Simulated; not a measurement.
## Geometry relaxation, with input and output: C$_{3}$H$_{7}$Si$_{14}$ (part 1 of 4)

System: C$_{3}$H$_{7}$Si$_{14}$ (slab, 48 atoms in the cell).
Method: DFT PBE+D3(BJ), scalar-relativistic, plane waves, PAW, no spin polarisation.

The structure derives from an entry of the Crystallography Open Database. The input holds or restrains some coordinates. Forces given for the steps count only the free coordinates.

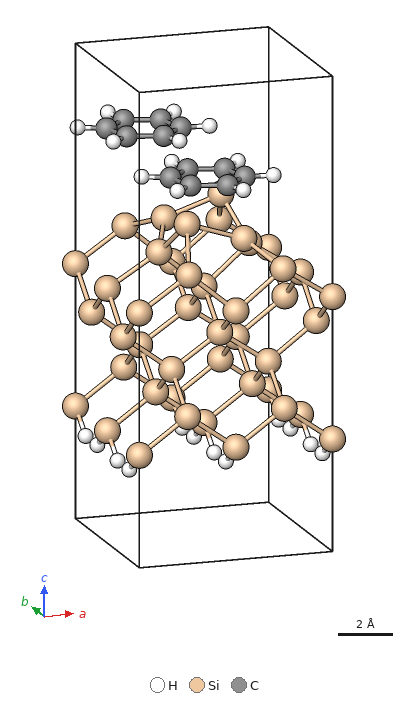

Figure 1. The structure as given in the input (ball-and-stick view of the cell of the calculation, with the vacuum cut short, seen slightly off an axis). An atom can appear more than once, as a periodic image.

Results in brief

```tsv
quantity	value
outcome	converged under the restraints of the input
electrons treated	150
free energy	−19532.6592 eV
work function, top face	4.10 eV
work function, bottom face	4.54 eV
Fermi energy	−0.265 eV
gap on the k-point mesh	0.47 eV
final volume	1654.39 Å³
work function (upper face)	4.10 eV
largest force (length of the vector) at the end, held atoms and coordinates included	0.481 eV/Å
hardware	8 threads of Intel Xeon @ 2.50GHz (Skylake/Cascade Lake), 189 GiB of memory available, shared host
wall time	28 min (CPU time 3.3 h)
peak memory	6.5 GiB
```

Notes on the run: the exchange-correlation potential is rough where the density is thin.

Input file
```yaml
crystal:
  lattice:
    - [7.6671912422, 0.0, 0.0]
    - [0.0, 7.6671912422, 0.0]
    - [0.0, 0.0, 28.14261038]
  atoms:
    - { symbol: H, position: [0.5, 0.3413258569, 0.3020331052] }
    - { symbol: H, position: [0.5, 0.6586741431, 0.3020331052] }
    - { symbol: H, position: [0.5, 0.8413258569, 0.3020331052] }
    - { symbol: H, position: [0.5, 0.1586741431, 0.3020331052] }
    - { symbol: H, position: [0.0, 0.6586741431, 0.3020331052] }
    - { symbol: H, position: [0.0, 0.3413258569, 0.3020331052] }
    - { symbol: H, position: [0.0, 0.1586741431, 0.3020331052] }
    - { symbol: H, position: [0.0, 0.8413258569, 0.3020331052] }
    - { symbol: Si, position: [0.5, 0.5, 0.3326033325] }
    - { symbol: Si, position: [0.5, 0.0, 0.3326033325] }
    - { symbol: Si, position: [0.0, 0.5, 0.3326033325] }
    - { symbol: Si, position: [0.0, 0.0, 0.3326033325] }
    - { symbol: Si, position: [0.75, 0.5, 0.3807644915] }
    - { symbol: Si, position: [0.75, 0.0, 0.3807644915] }
    - { symbol: Si, position: [0.25, 0.5, 0.3807644915] }
    - { symbol: Si, position: [0.25, 0.0, 0.3807644915] }
    - { symbol: Si, position: [0.75, 0.75, 0.4289256504] }
    - { symbol: Si, position: [0.75, 0.25, 0.4289256504] }
    - { symbol: Si, position: [0.25, 0.75, 0.4289256504] }
    - { symbol: Si, position: [0.25, 0.25, 0.4289256504] }
    - { symbol: Si, position: [0.0013273716, 0.75, 0.479624046] }
    - { symbol: Si, position: [-0.0013273716, 0.25, 0.479624046] }
    - { symbol: Si, position: [0.501219545, 0.75, 0.474730129] }
    - { symbol: Si, position: [0.498780455, 0.25, 0.474730129] }
    - { symbol: Si, position: [0.0, 0.0, 0.5298080755] }
    - { symbol: Si, position: [0.0, 0.5, 0.5298080755] }
    - { symbol: Si, position: [0.5, 0.0, 0.5214831611] }
    - { symbol: Si, position: [0.5, 0.5, 0.5214831611] }
    - { symbol: Si, position: [0.2614780158, 0.0155182303, 0.5753244162] }
    - { symbol: Si, position: [0.2614780158, 0.4844817697, 0.5753244162] }
    - { symbol: Si, position: [0.7385219842, -0.0155182303, 0.5753244162] }
    - { symbol: Si, position: [0.7385219842, 0.5155182303, 0.5753244162] }
    - { symbol: Si, position: [0.3296795209, 0.25, 0.6281878976] }
    - { symbol: Si, position: [0.3763133779, 0.75, 0.6019185414] }
    - { symbol: Si, position: [0.6236866221, 0.25, 0.6019185414] }
    - { symbol: Si, position: [0.6703204791, 0.75, 0.6281878976] }
    - { symbol: C, position: [0.2226849887, -0.1279073733, 0.7099145025] }
    - { symbol: C, position: [0.3986117536, -0.1768067221, 0.7099145025] }
    - { symbol: C, position: [0.5289232144, -0.0488993488, 0.7099145025] }
    - { symbol: C, position: [0.4833079102, 0.1279073733, 0.7099145025] }
    - { symbol: C, position: [0.3073811452, 0.1768067221, 0.7099145025] }
    - { symbol: C, position: [0.1770696845, 0.0488993488, 0.7099145025] }
    - { symbol: H, position: [0.1212282085, -0.2274923996, 0.7116911678] }
    - { symbol: H, position: [0.4341265262, -0.3144633842, 0.7116911678] }
    - { symbol: H, position: [0.6658947671, -0.0869709846, 0.7116911678] }
    - { symbol: H, position: [0.5847646904, 0.2274923996, 0.7116911678] }
    - { symbol: H, position: [0.2718663727, 0.3144633842, 0.7116911678] }
    - { symbol: H, position: [0.0400981317, 0.0869709846, 0.7116911678] }
basis:
  ecutwfc: 420
kpoints:
  mp_grid: { grid: [4, 4, 1] }
hamiltonian:
  xc: pbe
  dispersion: d3bj
scf:
  occupations: { method: gaussian, width: 0.05 }
output:
  forces: true
  eigenvalues: true
  write_density: true
  write_potential: true
  elf: true
  volumetric_format: npy
relax:
  adjacent_minimum: "off"
  f_tol: 0.03
  max_steps: 70
  constraints:
    - { sites: [0, 1, 2, 3, 4, 5, 6, 7, 8, 9, 10, 11, 12, 13, 14, 15, 16, 17, 18, 19] }
efield:
  axis: 3
  dipole_correction: true
```

Launched with:
```bash
dft run input.yaml --threads 8 --pin off --max-ram 22528MiB --backend cpu --events-out ev --progress --plain --runs-dir out
```

The program's output
```
Engine: dft, x86_64-unknown-linux-gnu
Pseudopotentials: kind: paw
Pseudopotential: H, paw, valence charge 1, recommended cutoff 420 eV (normal), H.paw
Pseudopotential: Si, paw, valence charge 4, recommended cutoff 420 eV (normal), Si.paw
Pseudopotential: C, paw, valence charge 4, recommended cutoff 420 eV (normal), C.paw
Functional definition: PBE
  parameter kappa = 0.804
  parameter beta = 0.06672455060314922
  exchange = pbe_x(kappa = kappa, mu = beta*pi^2/3)
  correlation = pbe_c(beta = beta)
Crystal: 48 atoms, lattice volume = 1654.386 Å³
Basis set: ecut = 420 eV, 32331 PW (Γ), exchange–correlation on 108×108×384 points (8 copies of the dense FFT grid, shifted against one another)
Bands: 123, of which v1, the nominal top of the filled ones, is band 75 counted from 1 (74 counted from 0)
Symmetry: 1 space group operations
Space group: P1 (ITA 1), of the structure as read, at distance tolerance 1.2e-4 Å
k-points: 10 of 16 (time reversal used)
Non-local potential: H, projectors of the file, l = 0: 2, l = 1: 1
Non-local potential: Si, projectors of the file, l = 0: 2, l = 1: 2, l = 2: 2
Non-local potential: C, projectors of the file, l = 0: 2, l = 1: 2, l = 2: 1
PAW form: soft (Blöchl's): semilocal exchange-correlation on the pseudo side does not see the compensation charge
PAW one-centre angular grid: H, 110 points (default); XC on 64 Gauss nodes
PAW one-centre angular grid: Si, 110 points (default); XC on 64 Gauss nodes
PAW one-centre angular grid: C, 110 points (default); XC on 64 Gauss nodes
Initial density: superposition of atomic densities (neutral atoms: chi_scale 0, normalization atom), corrected by the library's trained network
Initial wavefunctions: pseudopotential atomic-orbital guess
Functional: x = pbe(κ = 0.804, μ = 0.2195149727645171), c = pbe(β = 0.06672455060314922)
SCF iter   1: F=—  HF=-19531.455739 eV  |F-HF|=—  |Δ(HF+E_count)|=         —  Δρ=2.59e-3  dr2=4.07e-1  ethr=1.77e-3  p=-0.082 e·Å  D=-8.92e-3 V/Å  ΔV_dip=0.25 eV  dr2_dipole=9.16e-2  V_vac-E_F(+/−)=4.27/4.02 eV  ⟨swp⟩=7.7  Hψ=6714  notcnv=0  defer=280
efield: sawtooth ramp at fractional position 0.9569 (placed from the atoms, in the widest stretch of the axis that holds none; the zero of the levels goes with the place), width 0.1000; the density the first Hamiltonian is built on has a dipole p = -0.082 e·Å; the dipole correction subtracts the counter field D = -8.92e-3 V/Å, which shifts the + side's vacuum level by +0.25 eV against the − side's; the planar-averaged density in the ramp window peaks in size at 1.8e-5 e/Å³
preconditioner: auto → LDOS  [metal: Δε(μ)=0.060 eV  Ē_g=8.930 eV  σ=0.050 eV  W_gap=0.49  n_scr=156 (ndim 8)  ℏωp=11.1 eV  f_vac=0.514  D(μ)=6.11/eV (n_scr^D=6)  β→1.0]
SCF iter   2: F=—  HF=-19531.700699 eV  |F-HF|=—  |Δ(HF+E_count)|=   2.45e-1  Δρ=3.18e-3  dr2=1.92e0  ethr=2.71e-4  p=0.488 e·Å  D=5.34e-2 V/Å  ΔV_dip=-1.50 eV  dr2_dipole=3.43e-1  V_vac-E_F(+/−)=3.77/5.27 eV  ⟨swp⟩=3.3  Hψ=2261  notcnv=0  defer=419  recentre
SCF iter   3: F=—  HF=-19531.411792 eV  |F-HF|=—  |Δ(HF+E_count)|=   2.89e-1  Δρ=1.33e-3  dr2=1.20e-1  ethr=2.71e-4  p=0.043 e·Å  D=4.71e-3 V/Å  ΔV_dip=-0.13 eV  dr2_dipole=3.09e-2  V_vac-E_F(+/−)=4.02/4.15 eV  ⟨swp⟩=4.3  Hψ=1817  notcnv=0  defer=415
SCF iter   4: F=—  HF=-19531.394801 eV  |F-HF|=—  |Δ(HF+E_count)|=   1.70e-2  Δρ=6.20e-4  dr2=1.91e-2  ethr=8.02e-5  p=0.170 e·Å  D=1.86e-2 V/Å  ΔV_dip=-0.52 eV  dr2_dipole=1.95e-4  V_vac-E_F(+/−)=3.85/4.37 eV  ⟨swp⟩=1.9  Hψ=1593  notcnv=0  defer=418
SCF iter   5: F=—  HF=-19531.393547 eV  |F-HF|=—  |Δ(HF+E_count)|=   1.25e-3  Δρ=4.34e-4  dr2=9.45e-3  ethr=1.27e-5  p=0.182 e·Å  D=1.99e-2 V/Å  ΔV_dip=-0.56 eV  dr2_dipole=1.00e-6  V_vac-E_F(+/−)=3.81/4.37 eV  ⟨swp⟩=2.1  Hψ=1509  notcnv=0  defer=418
SCF iter   6: F=—  HF=-19531.392520 eV  |F-HF|=—  |Δ(HF+E_count)|=   1.03e-3  Δρ=2.92e-4  dr2=3.82e-3  ethr=6.30e-6  p=0.188 e·Å  D=2.06e-2 V/Å  ΔV_dip=-0.58 eV  dr2_dipole=6.42e-7  V_vac-E_F(+/−)=3.79/4.37 eV  ⟨swp⟩=2.0  Hψ=1136  notcnv=0  defer=418
SCF iter   7: F=—  HF=-19531.392025 eV  |F-HF|=—  |Δ(HF+E_count)|=   4.95e-4  Δρ=1.53e-4  dr2=1.05e-3  ethr=2.54e-6  p=0.189 e·Å  D=2.07e-2 V/Å  ΔV_dip=-0.58 eV  dr2_dipole=4.23e-7  V_vac-E_F(+/−)=3.79/4.37 eV  ⟨swp⟩=2.0  Hψ=1110  notcnv=0  defer=418
SCF iter   8: F=—  HF=-19531.391906 eV  |F-HF|=—  |Δ(HF+E_count)|=   1.19e-4  Δρ=8.86e-5  dr2=3.39e-4  ethr=7.02e-7  p=0.189 e·Å  D=2.06e-2 V/Å  ΔV_dip=-0.58 eV  dr2_dipole=3.42e-7  V_vac-E_F(+/−)=3.78/4.36 eV  ⟨swp⟩=2.5  Hψ=1515  notcnv=0  defer=420
SCF iter   9: F=—  HF=-19531.391895 eV  |F-HF|=—  |Δ(HF+E_count)|=   1.12e-5  Δρ=4.52e-5  dr2=9.46e-5  ethr=2.26e-7  p=0.191 e·Å  D=2.09e-2 V/Å  ΔV_dip=-0.59 eV  dr2_dipole=2.20e-12  V_vac-E_F(+/−)=3.78/4.37 eV  ⟨swp⟩=2.3  Hψ=1474  notcnv=0  defer=420
SCF iter  10: F=-19531.391887 eV  HF=-19531.391894 eV  |F-HF|=6.82e-6  |Δ(HF+E_count)|=   1.27e-6  Δρ=2.11e-5  dr2=1.94e-5  ethr=1.50e-8  p=0.191 e·Å  D=2.09e-2 V/Å  ΔV_dip=-0.59 eV  dr2_dipole=2.55e-7  V_vac-E_F(+/−)=3.78/4.36 eV  ⟨swp⟩=28.0  Hψ=15544  notcnv=0
WARN: dispersion: an atom stands within reach of a switch of its C6 between two reference coordination numbers of its element: through that C6 alone, e_disp changes by 0.025 eV or more while the distances to its neighbours run over a stretch of 0.05 Å that contains this geometry (sites counted from 0 in the run's list of atoms or, in a supercell that it derives, in that cell's: here a list of 48) — site 32 (Si): coordination number 3.568 (about 3.36 to 3.78 with every neighbour 0.05 Å farther or nearer), switch near 3.404 between the references 3.868 (weight 0.77) and 2.941 (weight 0.23), e_disp changing by some 0.03 eV; site 33 (Si): coordination number 3.350 (about 3.20 to 3.50 with every neighbour 0.05 Å farther or nearer), switch near 3.404 between the references 2.941 (weight 0.60) and 3.868 (weight 0.40), e_disp changing by some 0.03 eV; site 34 (Si): coordination number 3.323 (about 3.17 to 3.47 with every neighbour 0.05 Å farther or nearer), switch near 3.404 between the references 2.941 (weight 0.65) and 3.868 (weight 0.35), e_disp changing by some 0.03 eV; some 0.09 eV in sum. This is how the published method behaves, and the energy and the forces stay consistent. Where you compare this geometry's total energy with another's, compare their components.e_disp too, and, where the geometries are yours to choose, keep both on one side of the switch, which a site's coordination number tells: a relaxation that ends in reach of it can search the other side under relax.adjacent_minimum: search, except where no move that the cell, the constraints and the symmetry allow carries the atom there
SCF 1 converged in 10 iterations: F = -19531.391887 eV  dr2 = 1.94e-5
  greatest PAW one-centre occupation: 0.687 electrons in one spin orbital (limit 2), on the Si atom at site 35 (counted from 0), in its partial waves of l = 0
relax step   1: F+E_penalty+E_count = -19531.39188692 eV  Δ(F+E_penalty+E_count) = +0.000e0 eV  max|allowed force component| = 1.873e0 eV/Å  Δτ_max = 0.0000 Å  (10 SCF iters, dr2 threshold 2.25e-5 eV, accepted)
Initial density: handed on by an earlier stage of this run
Initial wavefunctions: those handed on with the density
iter 1 solved again at ethr=7.13e-4 eV; its pass at ethr=3.10e-3 eV (dr2=1.07e0 eV) is discarded
```
